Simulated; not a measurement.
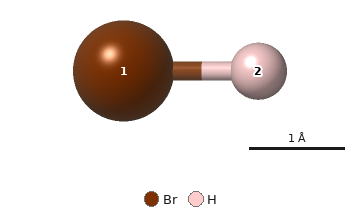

Fig. 1: The input geometry (ball-and-stick view, seen on its broad side; atoms are numbered from 1 in the order of the input). Bond lengths as drawn: Br–H 1.42 Å.

## HBr: single-point calculation

System: HBr.
Method: RKS B3LYP-D4/def2-TZVPPD.

The input adds 4 ghost centres (basis functions without nuclei or electrons, not drawn) at the places of a partner molecule, so the energy is that in the basis of the pair. The geometry: rigid move from PBE0-D4/def2-TZVP.

Input file:
```yaml
crystal:
  periodic: [false, false, false]
  atoms:
    - {symbol: Br, position_ang: [-0.398629, 0.404991, -2.784044]}
    - {symbol: H, position_ang: [-0.540928, -0.901092, -2.241920]}
basis:
  gaussian:
    orbitals: "def2-TZVPPD.json"
    ghost_atoms:
      - {symbol: Sb, position_ang: [0.641437, 1.027337, 3.084563]}
      - {symbol: H, position_ang: [0.817196, 0.306010, 4.625635]}
      - {symbol: H, position_ang: [1.675574, -0.134794, 2.380449]}
      - {symbol: H, position_ang: [-0.733098, 0.069191, 2.752767]}
hamiltonian: {xc: {name: B3LYP}, dispersion: d4}
```

Hardware: 4 threads of Arm Neoverse N1, 77 GiB of memory available, shared host.

Launch command:
```bash
dft run in.yaml --threads 4 --pin off --events-out ev --progress --plain --max-ram 9574MiB
```

Log:
```
Functional definition: B3LYP
  name "B3LYP"
  cite "Stephens, Devlin, Chabalowski & Frisch, J. Phys. Chem. 98, 11623 (1994) doi:10.1021/j100096a001"
  cite "Becke, Phys. Rev. A 38, 3098 (1988) doi:10.1103/PhysRevA.38.3098"
  cite "Lee, Yang & Parr, Phys. Rev. B 37, 785 (1988) doi:10.1103/PhysRevB.37.785"
  cite "Vosko, Wilk & Nusair, Can. J. Phys. 58, 1200 (1980) doi:10.1139/p80-159"
  parameter a0 = 0.2
  parameter ax = 0.72
  parameter ac = 0.81
  exchange = (1 - a0 - ax)*slater_x + ax*b88_x + a0*exact_x
  correlation = (1 - ac)*vwn_rpa_c + ac*lyp_c
999 factors; their error is unknown
mean field evaluation 1: about -70063.2400 eV, gradient 7.6e0 eV
mean field evaluation 2: about -70063.3104 eV, gradient 4.3e0 eV
mean field evaluation 4: about -70063.3631 eV, gradient 1.0e-1 eV
mean field evaluation 8: about -70063.6199 eV, gradient 3.4e-1 eV
mean field -70063.62001617 eV, -2574.7905447669 hartree, gradient 2.1e-5 eV, S^2 0.000000; 0 other end points of the search recorded, 0 dependent functions left out
reference -70063.62021549 eV, -2574.7905520917 hartree; 18, 18 occupied and 163, 163 virtual orbitals, 999 factors
Total energy: -70063.63134937 eV, -2574.7909612545 hartree
```

Summary:

| quantity | value |
| --- | --- |
| outcome | converged |
| total energy | −70063.6313 eV |
| mean-field energy | −70063.6202 eV |
| dispersion energy | −0.0111 eV |
| SCF solution under orbital rotations | stable |
| wall time | 2.3 s (CPU time 8 s) |
| peak memory | 0.4 GiB |
